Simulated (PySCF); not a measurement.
## Single-point calculation of GaCl2O (charge +1)

GaCl2O, charge +1, computed with B2PLYP/aug-cc-pVDZ, RKS (PySCF 2.14.0).

The geometry is that of the parent species in another charge or spin state. The geometry comes from this level: PBE0-D4/def2-TZVP.

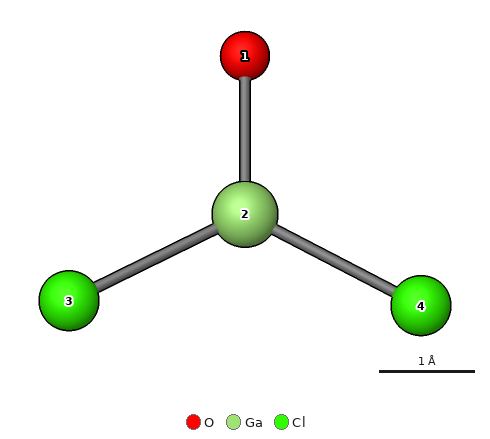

*The structure as given in the input (ball-and-stick view, seen at a tilt; atoms are numbered from 1 in the order of the input). Sticks mark near contacts.*

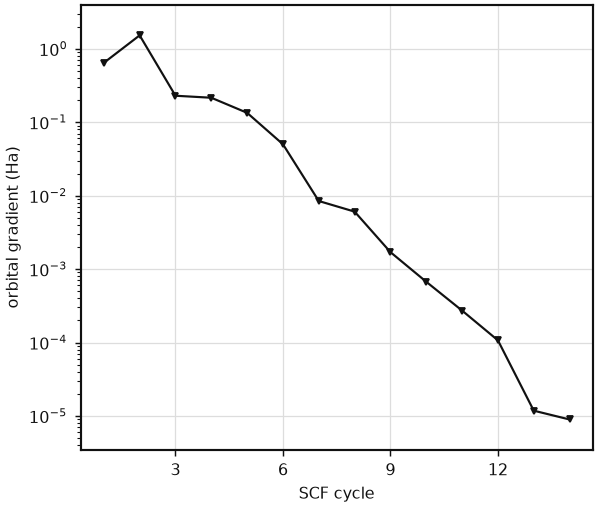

*Convergence of the self-consistent field: orbital gradient against the SCF cycle.*

The residual comes down, with one marked jump up, by a factor of about 2.5, at step 2.

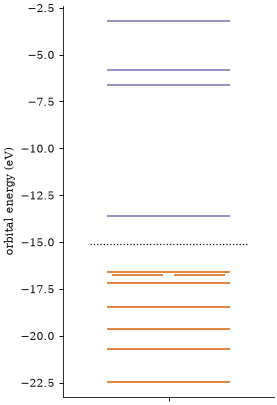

*Orbital energies near the frontier; the dotted line parts filled from empty levels, and levels within 0.02 eV of each other stand side by side.*

Highest filled −16.60 eV, lowest empty −13.61 eV, 2.99 eV apart.

These pictures come from the run below.

Input file (job.py)
```python
from pyscf import gto, dft, mp

mol = gto.M(
    atom=[
    ('O', (0.746300, 1.055700, 1.312100)),
    ('Ga', (0.035800, 0.016900, 0.034200)),
    ('Cl', (0.760400, -1.952900, -0.180900)),
    ('Cl', (-1.486800, 0.819800, -1.185700)),
],
    charge=1,
    verbose=4,
    max_memory=1860,
    basis='aug-cc-pvdz',
)

mf = dft.RKS(mol, xc='0.53*HF + 0.47*B88, 0.73*LYP')
mf.grids.level = 5
mf.conv_tol = 1e-10
mf.kernel()
if not mf.converged:
    mf = mf.newton().run(mf.mo_coeff, mf.mo_occ)

pt = mp.MP2(mf, frozen=20).run()
e_tot = mf.e_tot + 0.27 * pt.e_corr
print('PT2 part  %.8f' % (0.27 * pt.e_corr))
print('E(%s) = %.9f' % ('B2PLYP', e_tot))
```

Launched with:
```bash
OMP_NUM_THREADS=1 python job.py
```

What the program printed
```
PySCF version 2.14.0

[INPUT] num. atoms = 4
[INPUT] num. electrons = 72
[INPUT] charge = 1
[INPUT] spin (= nelec alpha-beta = 2S) = 0
[INPUT] symmetry False subgroup None
[INPUT] Mole.unit = angstrom
[INPUT] Symbol           X                Y                Z      unit          X                Y                Z       unit  Magmom
[INPUT]  1 O      0.746300000000   1.055700000000   1.312100000000 AA    1.410302606763   1.994983869703   2.479509648042 Bohr   0.0
[INPUT]  2 Ga     0.035800000000   0.016900000000   0.034200000000 AA    0.067652195259   0.031936371505   0.064628633460 Bohr   0.0
[INPUT]  3 Cl     0.760400000000  -1.952900000000  -0.180900000000 AA    1.436947745119  -3.690446148663  -0.341851455934 Bohr   0.0
[INPUT]  4 Cl    -1.486800000000   0.819800000000  -1.185700000000 AA   -2.809644802003   1.549197476918  -2.240648265897 Bohr   0.0

nuclear repulsion = 421.63295380013
number of shells = 33
number of NR pGTOs = 221
number of NR cGTOs = 113
basis = aug-cc-pvdz
ecp = {}

******** <class 'pyscf.dft.rks.RKS'> ********
method = RKS
initial guess = minao
damping factor = 0
level_shift factor = 0
DIIS = <class 'pyscf.scf.diis.CDIIS'>
diis_start_cycle = 1
diis_space = 8
diis_damp = 0
SCF conv_tol = 1e-10
SCF conv_tol_grad = None
SCF max_cycles = 50
direct_scf = True
direct_scf_tol = 1e-13
XC library pyscf.dft.libxc version 7.0.0
    S. Lehtola, C. Steigemann, M. J.T. Oliveira, and M. A.L. Marques.,  SoftwareX 7, 1–5 (2018)
XC functionals = 0.53*HF + 0.47*B88, 0.73*LYP
    A. D. Becke.,  Phys. Rev. A 38, 3098 (1988)
    C. Lee, W. Yang, and R. G. Parr.,  Phys. Rev. B 37, 785 (1988)
    B. Miehlich, A. Savin, H. Stoll, and H. Preuss.,  Chem. Phys. Lett. 157, 200 (1989)
radial grids:
    Treutler-Ahlrichs [JCP 102, 346 (1995); DOI:10.1063/1.469408] (M4) radial grids

becke partition: Becke, JCP 88, 2547 (1988); DOI:10.1063/1.454033
pruning grids: <function nwchem_prune>
grids dens level: 5
symmetrized grids: False
atomic radii adjust function: <function treutler_atomic_radii_adjust>
small_rho_cutoff = 0
Set gradient conv threshold to 1e-05
Initial guess from minao.
tot grids = 174352
init E= -2919.23953002207
  HOMO = -0.410903445549799  LUMO = -0.401830835997438  gap/eV = 0.24688
cycle= 1 E= -2918.93624470355  delta_E= 0.303  |g|= 0.642  |ddm|= 2.03
  HOMO = -0.483054709889431  LUMO = -0.367885481336642  gap/eV = 3.13391
cycle= 2 E= -2918.44796577941  delta_E= 0.488  |g|= 1.52  |ddm|=  1.8
  HOMO = -0.622085314210864  LUMO = -0.520692978147328  gap/eV = 2.75903
cycle= 3 E= -2919.07546258677  delta_E= -0.627  |g|= 0.229  |ddm|= 1.24
  HOMO = -0.610990643806582  LUMO = -0.484757414896937  gap/eV = 3.43498
cycle= 4 E= -2919.08014479402  delta_E= -0.00468  |g|= 0.215  |ddm|= 0.276
  HOMO = -0.610061489324581  LUMO = -0.490461511483465  gap/eV = 3.25448
cycle= 5 E= -2919.08853420029  delta_E= -0.00839  |g|= 0.134  |ddm|= 0.0893
  HOMO = -0.611568905077919  LUMO = -0.497692178029588  gap/eV = 3.09874
cycle= 6 E= -2919.093500119  delta_E= -0.00497  |g|= 0.05  |ddm|= 0.147
  HOMO = -0.608738386833073  LUMO = -0.499671220507523  gap/eV = 2.96787
cycle= 7 E= -2919.09452787058  delta_E= -0.00103  |g|= 0.00844  |ddm|= 0.0935
  HOMO = -0.609847532628144  LUMO = -0.499164001795142  gap/eV = 3.01185
cycle= 8 E= -2919.09462168579  delta_E= -9.38e-05  |g|= 0.00605  |ddm|= 0.0302
  HOMO = -0.610046928723459  LUMO = -0.499687734135261  gap/eV = 3.00303
cycle= 9 E= -2919.09467449165  delta_E= -5.28e-05  |g|= 0.0017  |ddm|= 0.0295
  HOMO = -0.610098610087735  LUMO = -0.500009412428315  gap/eV = 2.99568
cycle= 10 E= -2919.09468278647  delta_E= -8.29e-06  |g|= 0.000671  |ddm|= 0.0155
  HOMO = -0.610074883424374  LUMO = -0.500146563597122  gap/eV = 2.99130
cycle= 11 E= -2919.09468314121  delta_E= -3.55e-07  |g|= 0.000272  |ddm|= 0.00284
  HOMO = -0.61006734003885  LUMO = -0.500176696612463  gap/eV = 2.99028
cycle= 12 E= -2919.09468317231  delta_E= -3.11e-08  |g|= 0.000107  |ddm|= 0.00057
  HOMO = -0.610064201203963  LUMO = -0.500185477130814  gap/eV = 2.98995
cycle= 13 E= -2919.09468317706  delta_E= -4.75e-09  |g|= 1.18e-05  |ddm|= 0.000295
  HOMO = -0.610065419046082  LUMO = -0.500185513108652  gap/eV = 2.98998
cycle= 14 E= -2919.09468317714  delta_E= -8e-11  |g|= 8.95e-06  |ddm|= 3.9e-05
  HOMO = -0.610065636668692  LUMO = -0.500182204064334  gap/eV = 2.99008
Extra cycle  E= -2919.09468317702  delta_E= 1.18e-10  |g|= 2.22e-05  |ddm|= 2.79e-05
converged SCF energy = -2919.09468317702

******** <class 'pyscf.mp.mp2.RMP2'> ********
nocc = 16, nmo = 93
frozen orbitals 20
E(RMP2) = -2919.83621117251  E_corr = -0.741527995489665
E(SCS-RMP2) = -2919.81615177716  E_corr = -0.721468600135011
E_corr(same-spin) = -0.194267301291446
E_corr(oppo-spin) = -0.547260694198219
PT2 part  -0.20021256
E(B2PLYP) = -2919.294895736
```

Summary

| quantity | value |
| --- | --- |
| outcome | converged |
| total energy | −2919.294896 hartree |
| SCF energy | −2919.094683 hartree |
| basis functions | 113 |
| HOMO | −16.60 eV |
| LUMO | −13.61 eV |
| hardware | 1 thread of Intel Xeon @ 2.70GHz, 189 GiB of memory available, shared host |
| wall time | 32 s |
| peak memory | 0.62 GiB |

Remarks

Also noted for this run: dipole of an ion depends on the origin.
